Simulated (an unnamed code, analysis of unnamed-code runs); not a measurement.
## Charge state 0 of V_N in BN (F-43m)

Wanted: the geometry of V_N at charge 0 in BN (F-43m), and the states that it brings. We take a cell of 64 host atoms with 1 N taken out.

Calculated with the unnamed code; plane-wave PAW DFT, LDA; relaxation and single points of a defect supercell.

## Step 1: The starting structure

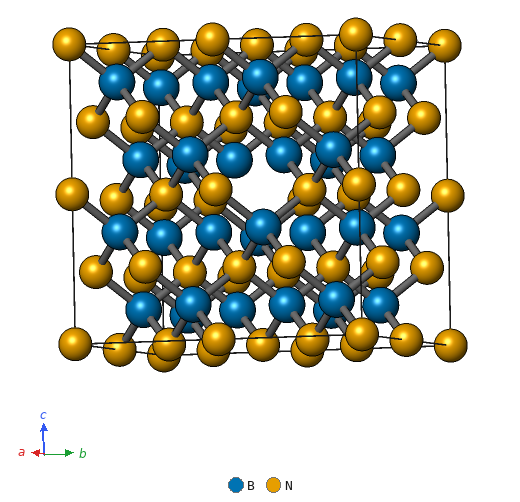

The cell as given, slightly off an axis (boron blue, nitrogen orange). Bonds to atoms that aren't drawn are left out. Some periodic images of atoms are drawn too.

The cell holds 63 atoms: 32 B and 31 N. Cell: a = 7.161 Å, b = 7.161 Å, c = 7.161 Å, α = 90.0°, β = 90.0°, γ = 90.0°. It derives from BN (space group F-43m). Nearest the centre at fractional (0.375, 0.375, 0.375): B11 at 1.55 Å, B18 at 1.55 Å, B33 at 1.55 Å, B56 at 1.55 Å, N13 at 2.53 Å, N14 at 2.53 Å, N5 at 2.53 Å, N6 at 2.53 Å.

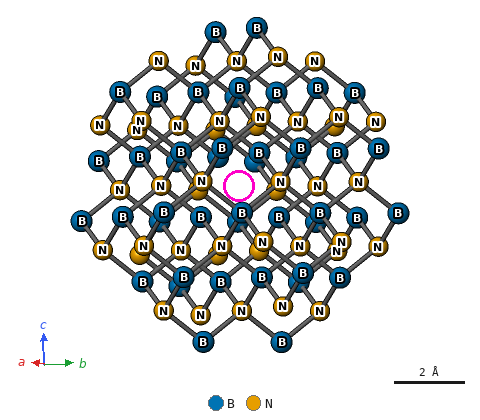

The atoms within 5 Å of the centre. A ring marks the centre wherever it is empty.

Structure file:

```xyz
63
Lattice="7.1611 0.0000 0.0000 0.0000 0.0000 -7.1611 0.0000 7.1611 0.0000" Properties=species:S:1:pos:R:3 pbc="T T T"
B     0.0000    0.0000    0.0000
B     0.0000    1.7903   -1.7903
B     1.7903    1.7903    0.0000
B     1.7903    0.0000   -1.7903
N     0.8951    2.6854   -0.8951
N     0.8951    0.8951   -2.6854
N     2.6854    0.8951   -0.8951
B     0.0000    3.5806    0.0000
B     0.0000    5.3708   -1.7903
B     1.7903    5.3708    0.0000
B     1.7903    3.5806   -1.7903
N     0.8951    6.2660   -0.8951
N     0.8951    4.4757   -2.6854
N     2.6854    4.4757   -0.8951
N     2.6854    6.2660   -2.6854
B     0.0000    0.0000   -3.5806
B     0.0000    1.7903   -5.3708
B     1.7903    1.7903   -3.5806
B     1.7903    0.0000   -5.3708
N     0.8951    2.6854   -4.4757
N     0.8951    0.8951   -6.2660
N     2.6854    0.8951   -4.4757
N     2.6854    2.6854   -6.2660
B     0.0000    3.5806   -3.5806
B     0.0000    5.3708   -5.3708
B     1.7903    5.3708   -3.5806
B     1.7903    3.5806   -5.3708
N     0.8951    6.2660   -4.4757
N     0.8951    4.4757   -6.2660
N     2.6854    4.4757   -4.4757
N     2.6854    6.2660   -6.2660
B     3.5806    0.0000    0.0000
B     3.5806    1.7903   -1.7903
B     5.3708    1.7903    0.0000
B     5.3708    0.0000   -1.7903
N     4.4757    2.6854   -0.8951
N     4.4757    0.8951   -2.6854
N     6.2660    0.8951   -0.8951
N     6.2660    2.6854   -2.6854
B     3.5806    3.5806    0.0000
B     3.5806    5.3708   -1.7903
B     5.3708    5.3708    0.0000
B     5.3708    3.5806   -1.7903
N     4.4757    6.2660   -0.8951
N     4.4757    4.4757   -2.6854
N     6.2660    4.4757   -0.8951
N     6.2660    6.2660   -2.6854
B     3.5806    0.0000   -3.5806
B     3.5806    1.7903   -5.3708
B     5.3708    1.7903   -3.5806
B     5.3708    0.0000   -5.3708
N     4.4757    2.6854   -4.4757
N     4.4757    0.8951   -6.2660
N     6.2660    0.8951   -4.4757
N     6.2660    2.6854   -6.2660
B     3.5806    3.5806   -3.5806
B     3.5806    5.3708   -5.3708
B     5.3708    5.3708   -3.5806
B     5.3708    3.5806   -5.3708
N     4.4757    6.2660   -4.4757
N     4.4757    4.4757   -6.2660
N     6.2660    4.4757   -4.4757
N     6.2660    6.2660   -6.2660
```

Known beforehand: the electronic dielectric constant, 4.61, and the static one, 6.79, computed on the host (DFPT, PBEsol, on the LDA cell), and a cell off the functional's own equilibrium shifts the ionic part.

The cell's shortest repeat is 7.2 Å.

Spin is on, and the cell's moment is fixed at 1 μB.

## Step 2: Relaxation, LDA

Random displacements of about 0.05 Å break the site symmetry at the start, so that the relaxation can reach a distorted minimum if there is one. Forces are taken at the zone centre alone. The electron count is odd, so at least one spin is unpaired; this run locks the moment at 1 μB.

The input, q0_M1.relax_smeared/input.yaml:

```yaml
crystal:
  lattice:
    - [7.16112293, 0.0, 0.0]
    - [0.0, 0.0, -7.16112293]
    - [0.0, 7.16112293, 0.0]
  atoms:
    - { symbol: B, position: [0.0, 0.0, 0.0] }
    - { symbol: B, position: [0.0, 0.25, 0.25] }
    - { symbol: B, position: [0.25, 0.0, 0.25] }
    - { symbol: B, position: [0.25, 0.25, 0.0] }
    - { symbol: "N", position: [0.125, 0.125, 0.375] }
    - { symbol: "N", position: [0.125, 0.375, 0.125] }
    - { symbol: "N", position: [0.375, 0.125, 0.125] }
    - { symbol: B, position: [0.0, 0.0, 0.5] }
    - { symbol: B, position: [0.0, 0.25, 0.75] }
    - { symbol: B, position: [0.25, 0.0, 0.75] }
    - { symbol: B, position: [0.25, 0.25, 0.5] }
    - { symbol: "N", position: [0.125, 0.125, 0.875] }
    - { symbol: "N", position: [0.125, 0.375, 0.625] }
    - { symbol: "N", position: [0.375, 0.125, 0.625] }
    - { symbol: "N", position: [0.375, 0.375, 0.875] }
    - { symbol: B, position: [0.0, 0.5, 0.0] }
    - { symbol: B, position: [0.0, 0.75, 0.25] }
    - { symbol: B, position: [0.25, 0.5, 0.25] }
    - { symbol: B, position: [0.25, 0.75, 0.0] }
    - { symbol: "N", position: [0.125, 0.625, 0.375] }
    - { symbol: "N", position: [0.125, 0.875, 0.125] }
    - { symbol: "N", position: [0.375, 0.625, 0.125] }
    - { symbol: "N", position: [0.375, 0.875, 0.375] }
    - { symbol: B, position: [0.0, 0.5, 0.5] }
    - { symbol: B, position: [0.0, 0.75, 0.75] }
    - { symbol: B, position: [0.25, 0.5, 0.75] }
    - { symbol: B, position: [0.25, 0.75, 0.5] }
    - { symbol: "N", position: [0.125, 0.625, 0.875] }
    - { symbol: "N", position: [0.125, 0.875, 0.625] }
    - { symbol: "N", position: [0.375, 0.625, 0.625] }
    - { symbol: "N", position: [0.375, 0.875, 0.875] }
    - { symbol: B, position: [0.5, 0.0, 0.0] }
    - { symbol: B, position: [0.5, 0.25, 0.25] }
    - { symbol: B, position: [0.75, 0.0, 0.25] }
    - { symbol: B, position: [0.75, 0.25, 0.0] }
    - { symbol: "N", position: [0.625, 0.125, 0.375] }
    - { symbol: "N", position: [0.625, 0.375, 0.125] }
    - { symbol: "N", position: [0.875, 0.125, 0.125] }
    - { symbol: "N", position: [0.875, 0.375, 0.375] }
    - { symbol: B, position: [0.5, 0.0, 0.5] }
    - { symbol: B, position: [0.5, 0.25, 0.75] }
    - { symbol: B, position: [0.75, 0.0, 0.75] }
    - { symbol: B, position: [0.75, 0.25, 0.5] }
    - { symbol: "N", position: [0.625, 0.125, 0.875] }
    - { symbol: "N", position: [0.625, 0.375, 0.625] }
    - { symbol: "N", position: [0.875, 0.125, 0.625] }
    - { symbol: "N", position: [0.875, 0.375, 0.875] }
    - { symbol: B, position: [0.5, 0.5, 0.0] }
    - { symbol: B, position: [0.5, 0.75, 0.25] }
    - { symbol: B, position: [0.75, 0.5, 0.25] }
    - { symbol: B, position: [0.75, 0.75, 0.0] }
    - { symbol: "N", position: [0.625, 0.625, 0.375] }
    - { symbol: "N", position: [0.625, 0.875, 0.125] }
    - { symbol: "N", position: [0.875, 0.625, 0.125] }
    - { symbol: "N", position: [0.875, 0.875, 0.375] }
    - { symbol: B, position: [0.5, 0.5, 0.5] }
    - { symbol: B, position: [0.5, 0.75, 0.75] }
    - { symbol: B, position: [0.75, 0.5, 0.75] }
    - { symbol: B, position: [0.75, 0.75, 0.5] }
    - { symbol: "N", position: [0.625, 0.625, 0.875] }
    - { symbol: "N", position: [0.625, 0.875, 0.625] }
    - { symbol: "N", position: [0.875, 0.625, 0.625] }
    - { symbol: "N", position: [0.875, 0.875, 0.875] }
  host:
    repeats: [2, 2, 2]
    atoms:
      - { symbol: B, position: [0.0, 0.0, 0.0] }
      - { symbol: B, position: [0.0, 0.5, 0.5] }
      # ... 6 more atoms of the perfect host
basis:
  ecutwfc: 420
  xc_grid: 2
hamiltonian:
  xc: lda
kpoints:
  mp_grid: { grid: [1, 1, 1] }
magnetization:
  spin_polarized: true
  initial_magnetization: 1
  spin_locking: { lock_magnetization: hard }
scf:
  occupations: { method: fermi_dirac, width: 0.01 }
  max_iter: 100
output:
  forces: true
  charged_corrections:
    epsilon: 4.61
    static_epsilon: 6.79
    defect_position: [0.375, 0.375, 0.375]
relax:
  f_tol: 0.01
  max_steps: 80
  random_displacement: { amplitude: 0.05, seed: 3464 }
checkpoint:
  write: "../q0_M1.relax_smeared.run"
  compress: false
  write_wavefunctions: true
  write_every: 100000
```

On the command line:

```
$ dft run input.yaml --threads 4 --pin off --max-ram 8478MiB --backend cpu --events-out ev --progress --plain --runs-dir out
```

Numbers of over 12 decimals in the logs are rounded to 6 here.

Log:

```text
[... repeated set-up lines and file paths are left out, and long positions are rounded to six places ...]
Engine: dft, aarch64-unknown-linux-gnu
Pseudopotentials: kind: paw
Pseudopotential: B, paw, valence charge 3, recommended cutoff 420 eV (normal), B.paw
Pseudopotential: N, paw, valence charge 5, recommended cutoff 420 eV (normal), N.paw
Functional definition: SPW92
  exchange = slater_x
  correlation = pw_c
Crystal: 63 atoms, lattice volume = 367.234 Å³
Basis set: ecut = 420 eV, 7123 PW (Γ), exchange–correlation on 96×96×96 points (8 copies of the dense FFT grid, shifted against one another)
Bands: 189, of which v1, the nominal top of the filled ones, is band 126 counted from 1 (125 counted from 0)
Symmetry: 1 space group operations
k-points: 1
Non-local potential: B, projectors of the file, l = 0: 2, l = 1: 2, l = 2: 1
Non-local potential: N, projectors of the file, l = 0: 2, l = 1: 2, l = 2: 1
PAW form: soft (Blöchl's): semilocal exchange-correlation on the pseudo side does not see the compensation charge
PAW frozen core: B, regenerated for the run's functional, and the local potential with it (the file was generated under x = pbe(κ = 0.804, μ = 0.219515), c = pbe(β = 0.066725))
PAW frozen core: N, regenerated for the run's functional, and the local potential with it (the file was generated under x = pbe(κ = 0.804, μ = 0.219515), c = pbe(β = 0.066725))
PAW one-centre angular grid: B, 110 points (default); XC on 64 Gauss nodes
PAW one-centre angular grid: N, 110 points (default); XC on 64 Gauss nodes
Initial density: superposition of atomic densities (chi_scale 0.1, normalization cell, long waves kept (reshape's long-wave potential 0.17 eV rms))
Starting moments: Σ|m| = 1 μB on 63 of 63 sites
Initial wavefunctions: pseudopotential atomic-orbital guess
Functional: x = slater, c = lda
SCF iter   1: F=—  HF=-16484.712148 eV  |F-HF|=—  |Δ(HF+E_count)|=         —  Δρ=7.54e-2 (↑7.45e-2 ↓7.54e-2)  dr2=6.57e1  dr2_m=1.18e-1  M=1.000 μB ∫|m|=1.001 μB  β_m=0.30  ethr=3.10e-3  ⟨swp⟩=6.0  Hψ=1452  notcnv=0  defer=98
preconditioner: auto → Resta (q_TF=auto, 2.561 Å⁻¹)  ε∞=3.8  [insulator: Δε(μ)=0.032 eV  Ē_g=18.191 eV  σ=0.010 eV  W_gap=0.66  n_scr=92 (ndim 8)  ℏωp=30.7 eV  f_vac=0.000  D(μ)=28.14/eV (n_scr^D=340)  ε∞_Penn≈3.8]
spin=Collinear: Resta preconditioning applied to the charge; magnetization (m = ρ↑ − ρ↓) channel mixes plain (no charge-response kernel on spin).
SCF iter   2: F=—  HF=-16469.169840 eV  |F-HF|=—  |Δ(HF+E_count)|=    1.55e1  Δρ=4.67e-2 (↑4.66e-2 ↓4.67e-2)  dr2=2.41e1  dr2_m=9.66e-2  M=1.000 μB ∫|m|=1.006 μB  β_m=0.51  ethr=3.10e-3  ⟨swp⟩=2.0  Hψ=700  notcnv=0  defer=110
SCF iter   3: F=—  HF=-16460.422190 eV  |F-HF|=—  |Δ(HF+E_count)|=    8.75e0  Δρ=2.08e-2 (↑2.08e-2 ↓1.33e-2)  dr2=3.60e0  dr2_m=1.92e-1  M=1.000 μB ∫|m|=1.050 μB  β_m=0.58  ethr=3.10e-3  ⟨swp⟩=2.5  Hψ=617  notcnv=0  defer=110
SCF iter   4: F=—  HF=-16459.834393 eV  |F-HF|=—  |Δ(HF+E_count)|=   5.88e-1  Δρ=1.10e-2 (↑1.10e-2 ↓5.11e-3)  dr2=1.04e0  dr2_m=6.73e-2  M=1.000 μB ∫|m|=1.054 μB  β_m=0.53  ethr=1.43e-3  ⟨swp⟩=2.5  Hψ=461  notcnv=0  defer=110
SCF iter   5: F=—  HF=-16459.656092 eV  |F-HF|=—  |Δ(HF+E_count)|=   1.78e-1  Δρ=6.42e-3 (↑6.42e-3 ↓1.42e-3)  dr2=2.71e-1  dr2_m=3.09e-2  M=1.000 μB ∫|m|=1.061 μB  β_m=0.70  ethr=4.15e-4  ⟨swp⟩=3.0  Hψ=381  notcnv=0  defer=110
SCF iter   6: F=—  HF=-16459.626461 eV  |F-HF|=—  |Δ(HF+E_count)|=   2.96e-2  Δρ=1.11e-3 (↑1.11e-3 ↓5.23e-4)  dr2=6.45e-3  dr2_m=9.15e-4  M=1.000 μB ∫|m|=1.040 μB  β_m=0.82  ethr=1.08e-4  ⟨swp⟩=2.5  Hψ=381  notcnv=0  defer=110
SCF iter   7: F=—  HF=-16459.627865 eV  |F-HF|=—  |Δ(HF+E_count)|=   1.40e-3  Δρ=1.38e-3 (↑1.38e-3 ↓2.07e-4)  dr2=1.30e-2  dr2_m=1.45e-3  M=1.000 μB ∫|m|=1.041 μB  β_m=0.82  ethr=2.57e-6  ⟨swp⟩=2.5  Hψ=486  notcnv=0  defer=110
SCF iter   8: F=—  HF=-16459.627580 eV  |F-HF|=—  |Δ(HF+E_count)|=   2.86e-4  Δρ=1.15e-3 (↑1.15e-3 ↓7.99e-5)  dr2=8.55e-3  dr2_m=1.12e-3  M=1.000 μB ∫|m|=1.044 μB  β_m=0.69  ethr=2.57e-6  ⟨swp⟩=3.0  Hψ=460  notcnv=0  defer=110
SCF iter   9: F=—  HF=-16459.627239 eV  |F-HF|=—  |Δ(HF+E_count)|=   3.40e-4  Δρ=4.82e-4 (↑4.82e-4 ↓3.18e-5)  dr2=1.41e-3  dr2_m=1.93e-4  M=1.000 μB ∫|m|=1.043 μB  β_m=0.79  ethr=2.57e-6  ⟨swp⟩=2.0  Hψ=279  notcnv=0  defer=110
SCF iter  10: F=—  HF=-16459.627191 eV  |F-HF|=—  |Δ(HF+E_count)|=   4.85e-5  Δρ=7.13e-5 (↑7.13e-5 ↓1.50e-5)  dr2=3.29e-5  dr2_m=4.06e-6  M=1.000 μB ∫|m|=1.042 μB  β_m=0.78  ethr=5.64e-7  ⟨swp⟩=1.5  Hψ=408  notcnv=0  defer=110
SCF iter  11: F=—  HF=-16459.627189 eV  |F-HF|=—  |Δ(HF+E_count)|=   1.31e-6  Δρ=2.26e-5 (↑2.26e-5 ↓4.85e-6)  dr2=2.80e-6  dr2_m=4.37e-7  M=1.000 μB ∫|m|=1.042 μB  β_m=0.73  ethr=1.31e-8  ⟨swp⟩=2.5  Hψ=357  notcnv=0  defer=110
SCF iter  12: F=—  HF=-16459.627189 eV  |F-HF|=—  |Δ(HF+E_count)|=   8.46e-8  Δρ=8.79e-6 (↑8.79e-6 ↓1.42e-6)  dr2=4.24e-7  dr2_m=7.06e-8  M=1.000 μB ∫|m|=1.042 μB  β_m=0.76  ethr=9.96e-10  ⟨swp⟩=3.0  Hψ=767  notcnv=0
SCF iter  13: F=—  HF=-16459.627189 eV  |F-HF|=—  |Δ(HF+E_count)|=   2.24e-9  Δρ=4.83e-6 (↑4.83e-6 ↓4.62e-7)  dr2=1.35e-7  dr2_m=1.97e-8  M=1.000 μB ∫|m|=1.042 μB  β_m=0.79  ethr=1.69e-10  ⟨swp⟩=2.5  Hψ=632  notcnv=0
[...]
relax step   3: F+E_penalty+E_count = -16462.71200174 eV  Δ(F+E_penalty+E_count) = -7.411e-1 eV  max|allowed force component| = 4.437e-1 eV/Å  Δτ_max = 0.2000 Å  (6 SCF iters, dr2 threshold 1.00e-4 eV, accepted)
relax step   4: F+E_penalty+E_count = -16462.60597686 eV  Δ(F+E_penalty+E_count) = +1.060e-1 eV  max|allowed force component| = 9.183e-1 eV/Å  Δτ_max = 0.1870 Å  (10 SCF iters, dr2 threshold 1.53e-5 eV, rejected (line search))
relax step   5: F+E_penalty+E_count = -16462.77734871 eV  Δ(F+E_penalty+E_count) = -6.535e-2 eV  max|allowed force component| = 2.165e-1 eV/Å  Δτ_max = 0.0590 Å  (9 SCF iters, accepted)
relax step   6: F+E_penalty+E_count = -16462.78696137 eV  Δ(F+E_penalty+E_count) = -9.613e-3 eV  max|allowed force component| = 8.136e-2 eV/Å  Δτ_max = 0.0263 Å  (6 SCF iters, dr2 threshold 3.64e-6 eV, accepted)
relax step   7: F+E_penalty+E_count = -16462.79055336 eV  Δ(F+E_penalty+E_count) = -3.592e-3 eV  max|allowed force component| = 7.325e-2 eV/Å  Δτ_max = 0.0207 Å  (7 SCF iters, dr2 threshold 9.35e-7 eV, accepted)
relax step   8: F+E_penalty+E_count = -16462.79235145 eV  Δ(F+E_penalty+E_count) = -1.798e-3 eV  max|allowed force component| = 5.349e-2 eV/Å  Δτ_max = 0.0095 Å  (7 SCF iters, dr2 threshold 7.58e-7 eV, accepted)
relax step   9: F+E_penalty+E_count = -16462.79342958 eV  Δ(F+E_penalty+E_count) = -1.078e-3 eV  max|allowed force component| = 3.392e-2 eV/Å  Δτ_max = 0.0098 Å  (6 SCF iters, dr2 threshold 1.53e-6 eV, accepted)
relax step  10: F+E_penalty+E_count = -16462.79365623 eV  Δ(F+E_penalty+E_count) = -2.267e-4 eV  max|allowed force component| = 2.161e-2 eV/Å  Δτ_max = 0.0073 Å  (6 SCF iters, dr2 threshold 4.62e-7 eV, accepted)
relax step  11: F+E_penalty+E_count = -16462.79373102 eV  Δ(F+E_penalty+E_count) = -7.479e-5 eV  max|allowed force component| = 1.112e-2 eV/Å  Δτ_max = 0.0033 Å  (5 SCF iters, dr2 threshold 1.88e-7 eV, accepted)
[...]
relax step  12: F+E_penalty+E_count = -16462.79376935 eV  Δ(F+E_penalty+E_count) = -3.833e-5 eV  max|allowed force component| = 7.111e-3 eV/Å  Δτ_max = 0.0008 Å  (5 SCF iters, accepted)
NSCF: frozen V_eff on 1 k-points
the band table was solved once a step of the walk had ended and its energy, with any forces and stress, was formed, with the checks that follow a solve (1946 applications of the Hamiltonian). They found nothing against the state; [...]
SCF converged after 5 iterations
Magnetization: 1.0000 μB (126.0000 up, 125.0000 down)
Absolute magnetization: 1.0732 μB (∫|ρ↑−ρ↓|, with the PAW one-centre terms)
Spin contamination: 0.0011 ħ² per cell (⟨S²⟩ above its minimum at these occupations)
Per-site moments (μB) at R_I (Å): [(0.00310919, 0.635965), (0.00153453, 0.637233), (0.00394476, 0.636366), [... 60 left out ...]
Free energy (F): -16462.793769 eV
Harris-Foulkes:  -16462.793769 eV  (|F-HF|=3.27e-11)
Internal energy: -16462.793769 eV  (E = F + TS)
E sigma→0 (E₀):  -16462.793769 eV
Fermi energy:    15.450410 (↑ 15.498577, ↓ 13.320245) eV
--- Per-component energies (eV) ---
  E_band       = 811.349418
  E_kinetic    = 5843.401124
  E_local      = -5738.813982  (includes V_loc(G=0)·N_el)
  E_nonlocal   = 1833.066438
  E_hartree    = 1629.671977
  E_xc         = -2911.319749
  E_vxc        = -3632.926962  (∫ρ·V_xc dr)
  E_paw        = -6010.623489  (= ΣΔE_a)
  E_vpaw       = -752.723941  (= ΣTr[D̂ρ^β])
  E_aug_tail   = 0.003055  (compensation charges beyond the density's cutoff)
  E_ewald      = -11112.127206
  E_core_change = 3.948062  (= ΣΔE_core)
  E_smearing   = -0.000000  (= −TS)
  E_closure    = -0.000000  (closes the sum)
  Σ components = -16462.793769   (vs F -16462.793769, Δ=0.00e0)
--- Forces (eV/Å), atoms counted from 1 ---
  atom   1  B     -0.00025610     0.00016198    -0.00106313
  atom   2  B      0.00131576    -0.00072059     0.00062680
  [... 2 atoms left out ...]
  atom   5  N      0.00041382    -0.00155370    -0.00267674
  atom   6  N      0.00057144     0.00174143    -0.00053971
  atom   7  N      0.00150682    -0.00205517    -0.00058283
  [... 3 atoms left out ...]
  atom  11  B     -0.00136645     0.00711111    -0.00468755
  [... 1 atom left out ...]
  atom  13  N     -0.00279762     0.00291525     0.00135326
  [... 4 atoms left out ...]
  atom  18  B      0.00467786    -0.00112803    -0.00201408
  [... 3 atoms left out ...]
  atom  22  N     -0.00185880     0.00109433    -0.00149742
  [... 10 atoms left out ...]
  atom  33  B      0.00070438    -0.00190692     0.00018880
  [... 3 atoms left out ...]
  atom  37  N      0.00284817    -0.00204679     0.00133319
  [... 18 atoms left out ...]
  atom  56  B      0.00318871    -0.00288364     0.00019541
  [... 7 atoms left out ...]
  max |Σ_I F_I| component: 8.70e-6 eV/Å
--- Band table (eV) ---
  k-point 0 ↑: bands = ["-9.2064", "-7.3467", "-7.2648", "-7.2644", [... 181 left out ...] "23.5637", "23.5638", "23.6876", "23.6878"]
  k-point 0 ↓: bands = ["-9.1855", "-7.3072", "-7.2476", "-7.2471", [... 181 left out ...] "23.5796", "23.5797", "23.7195", "23.7197"]
--- Relaxed structure (12 steps of the walk, 11 accepted, 0 SCFs on fresh bases) ---
  F+E_penalty+E_count = -16462.79376935 eV   max|allowed force component| = 7.111e-3 eV/Å
  atoms:
    - { symbol: B, position: [0.001057, 0.000670, 0.000943] }
    - { symbol: B, position: [0.000516, 0.250285, 0.250567] }
    [... 2 atoms left out ...]
    - { symbol: N, position: [0.127308, 0.128499, 0.375588] }
    - { symbol: N, position: [0.127303, 0.375312, 0.128792] }
    - { symbol: N, position: [0.374347, 0.123299, 0.123589] }
    [... 3 atoms left out ...]
    - { symbol: B, position: [0.245342, 0.251320, 0.504925] }
    [... 1 atom left out ...]
    - { symbol: N, position: [0.125070, 0.376466, 0.625233] }
    [... 4 atoms left out ...]
    - { symbol: B, position: [0.245292, 0.504691, 0.251624] }
    [... 3 atoms left out ...]
    - { symbol: N, position: [0.374704, 0.622694, 0.128800] }
    [... 10 atoms left out ...]
    - { symbol: B, position: [0.524701, 0.225315, 0.225608] }
    [... 3 atoms left out ...]
    - { symbol: N, position: [0.626708, 0.375677, 0.123592] }
    [... 18 atoms left out ...]
    - { symbol: B, position: [0.498674, 0.504717, 0.505010] }
    [... 7 atoms left out ...]
```

Wall time 33 s (4 threads of Arm Neoverse V2, shared host); peak memory 0.68 GiB.

(Part 1 of 2 ends here.)

[Logs are printed without paths, hosts, clocks, repeated set-up lines and the standing remarks that a program may print on its own settings, such as how far it seeks lower states.]

[Hosts, paths, dates, database ids (printed as entryN), source tags and the programs' standing remarks are cut or masked in the printed files.]

[A defect's name tells the site on which it was built; relaxed atoms can leave that site.]

[For some hosts the program warned that the k-mesh of the response run may be too coarse for force constants and the static dielectric constant; such warnings are not shown here.]
